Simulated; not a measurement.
**Run report: CsO₂, geometry relaxation (part 1 of 2)**

CsO₂ (slab, 6 atoms in the cell), computed with DFT PBE, scalar-relativistic, plane waves, PAW, no spin polarisation.

The structure derives from an entry of the Crystallography Open Database. The input holds or restrains some coordinates. Forces given for the steps count only the free coordinates.

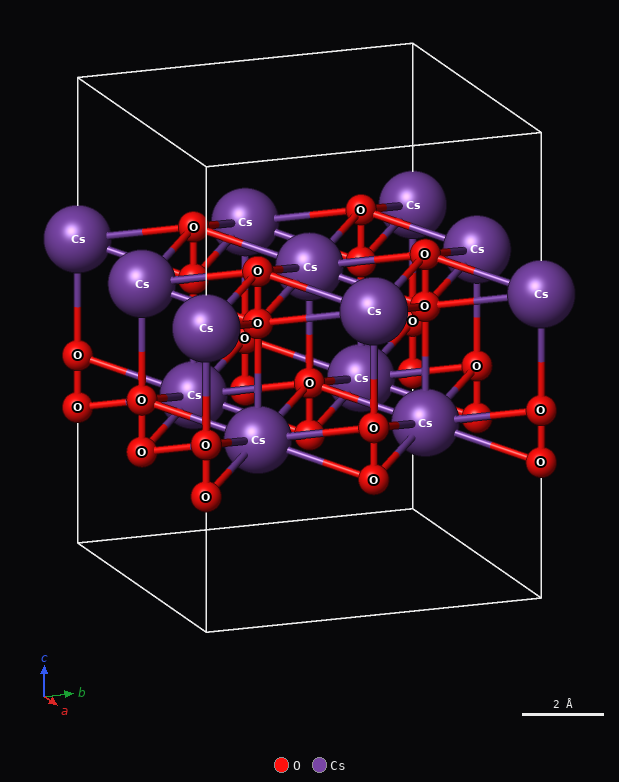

*The input geometry (ball-and-stick view of the 2 × 2 repeat of the cell, with the vacuum cut short, seen slightly off an axis). An atom can appear more than once, as a periodic image.*

Near neighbours in the periodic cell (some may lie outside the picture): O has 4 Cs at 3.23 Å and 1 O at 1.34 Å; Cs has 9 O at 3.00 to 3.23 Å; O has 5 Cs at 3.00 to 3.23 Å and 1 O at 1.34 Å.

### Input file
```yaml
crystal:
  lattice:
    - [4.4643813971, 0.0, 0.0]
    - [0.0, 4.4643813971, 0.0]
    - [0.0, 0.0, 19.0152453733]
  atoms:
    - { symbol: O, position: [0.0, 0.0, 0.368125673] }
    - { symbol: Cs, position: [0.5, 0.5, 0.403395938] }
    - { symbol: O, position: [0.0, 0.0, 0.438666203] }
    - { symbol: O, position: [0.5, 0.5, 0.561333797] }
    - { symbol: Cs, position: [0.0, 0.0, 0.596604062] }
    - { symbol: O, position: [0.5, 0.5, 0.631874327] }
basis:
  ecutwfc: 420
kpoints:
  mp_grid: { grid: [7, 7, 1] }
hamiltonian:
  xc: pbe
scf:
  occupations: { method: gaussian, width: 0.1 }
output:
  forces: true
  eigenvalues: true
  write_density: true
  write_potential: true
  elf: true
  volumetric_format: npy
relax:
  adjacent_minimum: "off"
  f_tol: 0.03
  max_steps: 50
  constraints: [{ sites: [0, 1, 2] }]
efield:
  axis: 3
  dipole_correction: true
  ramp_width: 0.04
```

Command:
```bash
dft run input.yaml --threads 1 --pin off --max-ram 3072MiB --backend cpu --events-out ev --progress --plain --runs-dir out
```

### What the program printed
```
Engine: dft, x86_64-unknown-linux-gnu
Pseudopotentials: kind: paw
Pseudopotential: O, paw, valence charge 6, recommended cutoff 420 eV (normal), O.paw
Pseudopotential: Cs, paw, valence charge 9, recommended cutoff 420 eV (normal), Cs.paw
Functional definition: PBE
  parameter kappa = 0.804
  parameter beta = 0.06672455060314922
  exchange = pbe_x(kappa = kappa, mu = beta*pi^2/3)
  correlation = pbe_c(beta = beta)
Crystal: 6 atoms, lattice volume = 378.987 Å³
Basis set: ecut = 420 eV, 7447 PW (Γ), exchange–correlation on 60×60×256 points (8 copies of the dense FFT grid, shifted against one another)
Bands: 27, of which v1, the nominal top of the filled ones, is band 21 counted from 1 (20 counted from 0)
Symmetry: 8 space group operations
k-points: 10 of 49
Non-local potential: O, projectors of the file, l = 0: 2, l = 1: 2, l = 2: 1
Non-local potential: Cs, projectors of the file, l = 0: 3, l = 1: 2, l = 2: 2, l = 3: 2
PAW form: soft (Blöchl's): semilocal exchange-correlation on the pseudo side does not see the compensation charge
PAW one-centre angular grid: O, 110 points (default); XC on 64 Gauss nodes
PAW one-centre angular grid: Cs, 194 points (default); XC on 64 Gauss nodes
Initial density: superposition of atomic densities (neutral atoms: chi_scale 0, normalization atom), corrected by the library's trained network
Initial wavefunctions: pseudopotential atomic-orbital guess
Functional: x = pbe(κ = 0.804, μ = 0.2195149727645171), c = pbe(β = 0.06672455060314922)
SCF iter   1: F=—  HF=-13605.987538 eV  |F-HF|=—  |Δ(HF+E_count)|=         —  Δρ=1.83e-3  dr2=2.71e-2  ethr=1.77e-3  p=0.000 e·Å  D=2.01e-14 V/Å  ΔV_dip=-0.00 eV  dr2_dipole=9.41e-7  V_vac-E_F(+/−)=3.58/3.58 eV  ⟨swp⟩=8.7  Hψ=1574  notcnv=0  defer=5
efield: sawtooth ramp at fractional position 0.9800 (placed from the atoms, in the widest stretch of the axis that holds none; the zero of the levels goes with the place), width 0.0400; the density the first Hamiltonian is built on has a dipole p = 0.000 e·Å; the dipole correction subtracts the counter field D = 2.01e-14 V/Å, which shifts the + side's vacuum level by -0.00 eV against the − side's; the planar-averaged density in the ramp window peaks in size at 4.0e-5 e/Å³
preconditioner: auto → LDOS  [metal: Δε(μ)=0.002 eV  Ē_g=10.357 eV  σ=0.100 eV  W_gap=0.01  n_scr=38 (ndim 8)  ℏωp=11.1 eV  f_vac=0.599  D(μ)=23.99/eV (n_scr^D=264)  β→1.0]
SCF iter   2: F=—  HF=-13605.983301 eV  |F-HF|=—  |Δ(HF+E_count)|=   4.24e-3  Δρ=1.39e-3  dr2=9.36e-3  ethr=6.45e-5  p=0.000 e·Å  D=4.42e-7 V/Å  ΔV_dip=-0.00 eV  dr2_dipole=1.51e-5  V_vac-E_F(+/−)=3.91/3.91 eV  ⟨swp⟩=2.1  Hψ=560  notcnv=0  defer=10
SCF iter   3: F=—  HF=-13605.982768 eV  |F-HF|=—  |Δ(HF+E_count)|=   5.33e-4  Δρ=1.04e-3  dr2=6.44e-3  ethr=2.23e-5  p=-0.000 e·Å  D=-7.60e-7 V/Å  ΔV_dip=0.00 eV  dr2_dipole=4.96e-7  V_vac-E_F(+/−)=3.98/3.98 eV  ⟨swp⟩=2.0  Hψ=462  notcnv=0  defer=10
SCF iter   4: F=—  HF=-13605.982244 eV  |F-HF|=—  |Δ(HF+E_count)|=   5.24e-4  Δρ=8.31e-4  dr2=3.62e-3  ethr=1.53e-5  p=0.000 e·Å  D=1.16e-6 V/Å  ΔV_dip=-0.00 eV  dr2_dipole=1.16e-6  V_vac-E_F(+/−)=4.05/4.05 eV  ⟨swp⟩=2.3  Hψ=435  notcnv=0  defer=10
SCF iter   5: F=—  HF=-13605.982301 eV  |F-HF|=—  |Δ(HF+E_count)|=   5.70e-5  Δρ=7.29e-4  dr2=2.69e-3  ethr=8.61e-6  p=0.000 e·Å  D=7.52e-6 V/Å  ΔV_dip=-0.00 eV  dr2_dipole=3.81e-8  V_vac-E_F(+/−)=4.06/4.06 eV  ⟨swp⟩=1.0  Hψ=263  notcnv=0  defer=10
SCF iter   6: F=—  HF=-13605.982346 eV  |F-HF|=—  |Δ(HF+E_count)|=   4.55e-5  Δρ=6.24e-4  dr2=1.94e-3  ethr=6.41e-6  p=0.000 e·Å  D=1.33e-5 V/Å  ΔV_dip=-0.00 eV  dr2_dipole=3.05e-7  V_vac-E_F(+/−)=4.07/4.07 eV  ⟨swp⟩=1.0  Hψ=263  notcnv=0  defer=10
SCF iter   7: F=—  HF=-13605.982160 eV  |F-HF|=—  |Δ(HF+E_count)|=   1.86e-4  Δρ=3.23e-4  dr2=6.12e-4  ethr=4.63e-6  p=0.000 e·Å  D=8.68e-6 V/Å  ΔV_dip=-0.00 eV  dr2_dipole=3.99e-7  V_vac-E_F(+/−)=4.07/4.07 eV  ⟨swp⟩=2.0  Hψ=284  notcnv=0  defer=10
SCF iter   8: F=—  HF=-13605.982172 eV  |F-HF|=—  |Δ(HF+E_count)|=   1.22e-5  Δρ=1.12e-4  dr2=6.39e-5  ethr=1.46e-6  p=-0.000 e·Å  D=-2.57e-6 V/Å  ΔV_dip=0.00 eV  dr2_dipole=1.31e-8  V_vac-E_F(+/−)=4.07/4.07 eV  ⟨swp⟩=2.6  Hψ=445  notcnv=0  defer=10
SCF iter   9: F=-13605.982175 eV  HF=-13605.982176 eV  |F-HF|=1.28e-6  |Δ(HF+E_count)|=   3.51e-6  Δρ=2.48e-5  dr2=5.10e-6  ethr=5.36e-8  p=-0.000 e·Å  D=-9.47e-6 V/Å  ΔV_dip=0.00 eV  dr2_dipole=5.59e-8  V_vac-E_F(+/−)=4.07/4.07 eV  ⟨swp⟩=18.1  Hψ=2802  notcnv=0
SCF 1 converged in 9 iterations: F = -13605.982175 eV  dr2 = 5.10e-6
  greatest PAW one-centre occupation: 0.924 electrons in one spin orbital (limit 2), on the Cs atom at site 4 (counted from 0), in its partial waves of l = 0
relax step   1: F+E_penalty+E_count = -13605.98217454 eV  Δ(F+E_penalty+E_count) = +0.000e0 eV  max|allowed force component| = 2.464e-1 eV/Å  Δτ_max = 0.0000 Å  (9 SCF iters, dr2 threshold 2.25e-5 eV, accepted)
Initial density: handed on by an earlier stage of this run
Initial wavefunctions: those handed on with the density
SCF iter   1: F=—  HF=-13606.149979 eV  |F-HF|=—  |Δ(HF+E_count)|=         —  Δρ=3.20e-2  dr2=4.71e0  ethr=3.10e-3  p=-0.000 e·Å  D=-9.48e-6 V/Å  ΔV_dip=0.00 eV  dr2_dipole=7.60e-1  V_vac-E_F(+/−)=4.12/4.12 eV  ⟨swp⟩=4.7  Hψ=834  notcnv=0  defer=9
efield: sawtooth ramp at fractional position 0.9800 (handed on by an earlier solve), width 0.0400; the density the first Hamiltonian is built on has a dipole p = -0.000 e·Å; the dipole correction subtracts the counter field D = -9.48e-6 V/Å, which shifts the + side's vacuum level by +0.00 eV against the − side's; the planar-averaged density in the ramp window peaks in size at 4.4e-7 e/Å³
preconditioner: auto → LDOS  [metal: Δε(μ)=0.010 eV  Ē_g=10.448 eV  σ=0.100 eV  W_gap=0.06  n_scr=38 (ndim 8)  ℏωp=11.1 eV  f_vac=0.602  D(μ)=21.10/eV (n_scr^D=206)  β→1.0]
SCF iter   2: F=—  HF=-13605.919074 eV  |F-HF|=—  |Δ(HF+E_count)|=   2.31e-1  Δρ=9.95e-3  dr2=7.85e-1  ethr=3.10e-3  p=0.026 e·Å  D=1.25e-2 V/Å  ΔV_dip=-0.24 eV  dr2_dipole=1.44e-1  V_vac-E_F(+/−)=3.86/4.10 eV  ⟨swp⟩=3.1  Hψ=638  notcnv=0  defer=10
SCF iter   3: F=—  HF=-13605.989570 eV  |F-HF|=—  |Δ(HF+E_count)|=   7.05e-2  Δρ=6.34e-3  dr2=2.12e-1  ethr=1.87e-3  p=0.032 e·Å  D=1.55e-2 V/Å  ΔV_dip=-0.29 eV  dr2_dipole=2.98e-2  V_vac-E_F(+/−)=3.81/4.10 eV  ⟨swp⟩=2.0  Hψ=300  notcnv=0  defer=10
SCF iter   4: F=—  HF=-13605.998332 eV  |F-HF|=—  |Δ(HF+E_count)|=   8.76e-3  Δρ=4.16e-3  dr2=8.72e-2  ethr=5.04e-4  p=0.039 e·Å  D=1.88e-2 V/Å  ΔV_dip=-0.36 eV  dr2_dipole=1.09e-4  V_vac-E_F(+/−)=3.74/4.10 eV  ⟨swp⟩=2.5  Hψ=340  notcnv=0  defer=10
SCF iter   5: F=—  HF=-13605.999094 eV  |F-HF|=—  |Δ(HF+E_count)|=   7.62e-4  Δρ=3.72e-3  dr2=7.17e-2  ethr=2.08e-4  p=0.041 e·Å  D=1.96e-2 V/Å  ΔV_dip=-0.37 eV  dr2_dipole=3.75e-3  V_vac-E_F(+/−)=3.74/4.11 eV  ⟨swp⟩=2.5  Hψ=346  notcnv=0  defer=10
SCF iter   6: F=—  HF=-13605.994473 eV  |F-HF|=—  |Δ(HF+E_count)|=   4.62e-3  Δρ=3.21e-3  dr2=5.04e-2  ethr=1.71e-4  p=0.043 e·Å  D=2.05e-2 V/Å  ΔV_dip=-0.39 eV  dr2_dipole=9.60e-6  V_vac-E_F(+/−)=3.73/4.12 eV  ⟨swp⟩=2.0  Hψ=297  notcnv=0  defer=10
SCF iter   7: F=—  HF=-13605.991288 eV  |F-HF|=—  |Δ(HF+E_count)|=   3.19e-3  Δρ=1.75e-3  dr2=2.02e-2  ethr=1.20e-4  p=0.044 e·Å  D=2.12e-2 V/Å  ΔV_dip=-0.40 eV  dr2_dipole=8.11e-4  V_vac-E_F(+/−)=3.75/4.15 eV  ⟨swp⟩=2.2  Hψ=399  notcnv=0  defer=10
SCF iter   8: F=—  HF=-13605.990298 eV  |F-HF|=—  |Δ(HF+E_count)|=   9.90e-4  Δρ=4.28e-4  dr2=2.65e-3  ethr=4.81e-5  p=0.036 e·Å  D=1.74e-2 V/Å  ΔV_dip=-0.33 eV  dr2_dipole=8.22e-4  V_vac-E_F(+/−)=3.81/4.14 eV  ⟨swp⟩=2.0  Hψ=357  notcnv=0  defer=10
SCF iter   9: F=—  HF=-13605.990129 eV  |F-HF|=—  |Δ(HF+E_count)|=   1.69e-4  Δρ=1.47e-4  dr2=3.23e-4  ethr=6.30e-6  p=0.033 e·Å  D=1.58e-2 V/Å  ΔV_dip=-0.30 eV  dr2_dipole=1.02e-4  V_vac-E_F(+/−)=3.83/4.13 eV  ⟨swp⟩=1.2  Hψ=278  notcnv=0  defer=10
SCF iter  10: F=—  HF=-13605.990134 eV  |F-HF|=—  |Δ(HF+E_count)|=   4.95e-6  Δρ=5.40e-5  dr2=1.53e-5  ethr=7.70e-7  p=0.032 e·Å  D=1.50e-2 V/Å  ΔV_dip=-0.29 eV  dr2_dipole=1.03e-6  V_vac-E_F(+/−)=3.83/4.12 eV  ⟨swp⟩=1.3  Hψ=306  notcnv=0  defer=10
SCF iter  11: F=—  HF=-13605.990136 eV  |F-HF|=—  |Δ(HF+E_count)|=   2.31e-6  Δρ=3.29e-5  dr2=1.04e-5  ethr=9.03e-9  p=0.031 e·Å  D=1.49e-2 V/Å  ΔV_dip=-0.28 eV  dr2_dipole=1.92e-6  V_vac-E_F(+/−)=3.84/4.12 eV  ⟨swp⟩=20.0  Hψ=2768  notcnv=0
iter 12 did not close the SCF: its close was put off until two iterations running show no level that it waits for move by more than its bar (scf_convergence_deferred on its scf_iter line)
SCF iter  12: F=-13605.990137 eV  HF=-13605.990136 eV  |F-HF|=1.31e-7  |Δ(HF+E_count)|=   2.52e-7  Δρ=1.58e-5  dr2=1.17e-6  ethr=9.03e-9  p=0.031 e·Å  D=1.49e-2 V/Å  ΔV_dip=-0.28 eV  dr2_dipole=4.11e-8  V_vac-E_F(+/−)=3.83/4.12 eV  ⟨swp⟩=11.3  Hψ=2165  notcnv=0
SCF iter  13: F=-13605.990137 eV  HF=-13605.990136 eV  |F-HF|=4.25e-7  |Δ(HF+E_count)|=   5.30e-8  Δρ=1.26e-5  dr2=7.50e-7  ethr=2.79e-9  p=0.031 e·Å  D=1.48e-2 V/Å  ΔV_dip=-0.28 eV  dr2_dipole=2.34e-8  V_vac-E_F(+/−)=3.83/4.12 eV  ⟨swp⟩=8.4  Hψ=1922  notcnv=0
SCF 2 converged in 13 iterations: F = -13605.990137 eV  dr2 = 7.50e-7
  greatest PAW one-centre occupation: 0.925 electrons in one spin orbital (limit 2), on the Cs atom at site 1 (counted from 0), in its partial waves of l = 0
relax step   2: F+E_penalty+E_count = -13605.99013685 eV  Δ(F+E_penalty+E_count) = -7.962e-3 eV  max|allowed force component| = 1.710e-1 eV/Å  Δτ_max = 0.1588 Å  (13 SCF iters, dr2 threshold 3.79e-6 eV, accepted)
iter 1 solved again at ethr=1.01e-4 eV; its pass at ethr=3.10e-3 eV (dr2=4.25e-2 eV) is discarded
SCF iter   1: F=—  HF=-13605.997239 eV  |F-HF|=—  |Δ(HF+E_count)|=         —  Δρ=5.35e-3  dr2=3.91e-2  ethr=1.01e-4  p=0.031 e·Å  D=1.48e-2 V/Å  ΔV_dip=-0.28 eV  dr2_dipole=8.45e-4  V_vac-E_F(+/−)=3.85/4.13 eV  ⟨swp⟩=1.0  Hψ=837  notcnv=0  defer=10
efield: sawtooth ramp at fractional position 0.9800 (handed on by an earlier solve), width 0.0400; the density the first Hamiltonian is built on has a dipole p = 0.031 e·Å; the dipole correction subtracts the counter field D = 1.48e-2 V/Å, which shifts the + side's vacuum level by -0.28 eV against the − side's; the planar-averaged density in the ramp window peaks in size at 1.5e-7 e/Å³
preconditioner: auto → LDOS  [metal: Δε(μ)=0.005 eV  Ē_g=10.400 eV  σ=0.100 eV  W_gap=0.03  n_scr=38 (ndim 8)  ℏωp=11.1 eV  f_vac=0.602  D(μ)=23.43/eV (n_scr^D=264)  β→1.0]
SCF iter   2: F=—  HF=-13605.991487 eV  |F-HF|=—  |Δ(HF+E_count)|=   5.75e-3  Δρ=1.73e-3  dr2=1.59e-2  ethr=9.31e-5  p=0.022 e·Å  D=1.03e-2 V/Å  ΔV_dip=-0.20 eV  dr2_dipole=1.49e-3  V_vac-E_F(+/−)=3.93/4.12 eV  ⟨swp⟩=2.3  Hψ=546  notcnv=0  defer=10
SCF iter   3: F=—  HF=-13605.991730 eV  |F-HF|=—  |Δ(HF+E_count)|=   2.44e-4  Δρ=1.37e-3  dr2=9.47e-3  ethr=3.78e-5  p=0.019 e·Å  D=9.06e-3 V/Å  ΔV_dip=-0.17 eV  dr2_dipole=6.32e-4  V_vac-E_F(+/−)=3.95/4.12 eV  ⟨swp⟩=1.9  Hψ=395  notcnv=0  defer=10
SCF iter   4: F=—  HF=-13605.992243 eV  |F-HF|=—  |Δ(HF+E_count)|=   5.13e-4  Δρ=1.23e-3  dr2=6.93e-3  ethr=2.25e-5  p=0.016 e·Å  D=7.59e-3 V/Å  ΔV_dip=-0.14 eV  dr2_dipole=4.31e-4  V_vac-E_F(+/−)=3.97/4.11 eV  ⟨swp⟩=1.8  Hψ=272  notcnv=0  defer=10
SCF iter   5: F=—  HF=-13605.992180 eV  |F-HF|=—  |Δ(HF+E_count)|=   6.24e-5  Δρ=8.82e-4  dr2=3.86e-3  ethr=1.65e-5  p=0.013 e·Å  D=6.01e-3 V/Å  ΔV_dip=-0.11 eV  dr2_dipole=9.95e-5  V_vac-E_F(+/−)=3.99/4.11 eV  ⟨swp⟩=1.1  Hψ=270  notcnv=0  defer=10
SCF iter   6: F=—  HF=-13605.992036 eV  |F-HF|=—  |Δ(HF+E_count)|=   1.44e-4  Δρ=6.64e-4  dr2=2.50e-3  ethr=9.18e-6  p=0.012 e·Å  D=5.56e-3 V/Å  ΔV_dip=-0.11 eV  dr2_dipole=2.74e-5  V_vac-E_F(+/−)=4.00/4.10 eV  ⟨swp⟩=1.1  Hψ=270  notcnv=0  defer=10
SCF iter   7: F=—  HF=-13605.991717 eV  |F-HF|=—  |Δ(HF+E_count)|=   3.19e-4  Δρ=2.94e-4  dr2=4.19e-4  ethr=5.96e-6  p=0.014 e·Å  D=6.90e-3 V/Å  ΔV_dip=-0.13 eV  dr2_dipole=1.51e-6  V_vac-E_F(+/−)=3.97/4.10 eV  ⟨swp⟩=1.9  Hψ=278  notcnv=0  defer=10
SCF iter   8: F=—  HF=-13605.991587 eV  |F-HF|=—  |Δ(HF+E_count)|=   1.30e-4  Δρ=5.83e-5  dr2=1.22e-5  ethr=9.98e-7  p=0.016 e·Å  D=7.64e-3 V/Å  ΔV_dip=-0.15 eV  dr2_dipole=2.37e-7  V_vac-E_F(+/−)=3.96/4.11 eV  ⟨swp⟩=2.0  Hψ=356  notcnv=0  defer=10
SCF iter   9: F=—  HF=-13605.991591 eV  |F-HF|=—  |Δ(HF+E_count)|=   4.61e-6  Δρ=2.54e-5  dr2=3.29e-6  ethr=2.90e-8  p=0.016 e·Å  D=7.67e-3 V/Å  ΔV_dip=-0.15 eV  dr2_dipole=3.28e-7  V_vac-E_F(+/−)=3.96/4.11 eV  ⟨swp⟩=2.0  Hψ=422  notcnv=0  defer=10
iter 10 did not close the SCF: its close was put off until two iterations running show no level that it waits for move by more than its bar (scf_convergence_deferred on its scf_iter line)
SCF iter  10: F=-13605.991593 eV  HF=-13605.991592 eV  |F-HF|=7.68e-7  |Δ(HF+E_count)|=   7.27e-7  Δρ=1.18e-5  dr2=5.70e-7  ethr=4.35e-9  p=0.016 e·Å  D=7.67e-3 V/Å  ΔV_dip=-0.15 eV  dr2_dipole=1.40e-10  V_vac-E_F(+/−)=3.96/4.11 eV  ⟨swp⟩=18.1  Hψ=2486  notcnv=0
iter 11 did not close the SCF: its close was put off until two iterations running show no level that it waits for move by more than its bar (scf_convergence_deferred on its scf_iter line)
SCF iter  11: F=-13605.991593 eV  HF=-13605.991592 eV  |F-HF|=4.55e-7  |Δ(HF+E_count)|=   3.84e-7  Δρ=9.07e-6  dr2=3.87e-7  ethr=1.36e-9  p=0.016 e·Å  D=7.67e-3 V/Å  ΔV_dip=-0.15 eV  dr2_dipole=1.86e-8  V_vac-E_F(+/−)=3.96/4.11 eV  ⟨swp⟩=9.7  Hψ=2068  notcnv=0
SCF iter  12: F=-13605.991593 eV  HF=-13605.991592 eV  |F-HF|=3.32e-7  |Δ(HF+E_count)|=   1.87e-7  Δρ=7.94e-6  dr2=3.09e-7  ethr=9.21e-10  p=0.016 e·Å  D=7.67e-3 V/Å  ΔV_dip=-0.15 eV  dr2_dipole=8.75e-9  V_vac-E_F(+/−)=3.96/4.11 eV  ⟨swp⟩=9.9  Hψ=1911  notcnv=0
SCF 3 converged in 12 iterations: F = -13605.991593 eV  dr2 = 3.09e-7
relax step   3: F+E_penalty+E_count = -13605.99159276 eV  Δ(F+E_penalty+E_count) = -1.456e-3 eV  max|allowed force component| = 3.569e-2 eV/Å  Δτ_max = 0.0328 Å  (12 SCF iters, dr2 threshold 1.83e-6 eV, accepted)
```

Timing: the PBE relaxation behind this (6 atoms in its input) took 58 s (wall time) on one thread of Intel Xeon Platinum 8259CL (Skylake/Cascade Lake), with a peak memory of 0.57 GiB. The host was shared with other jobs. The program was a development build.
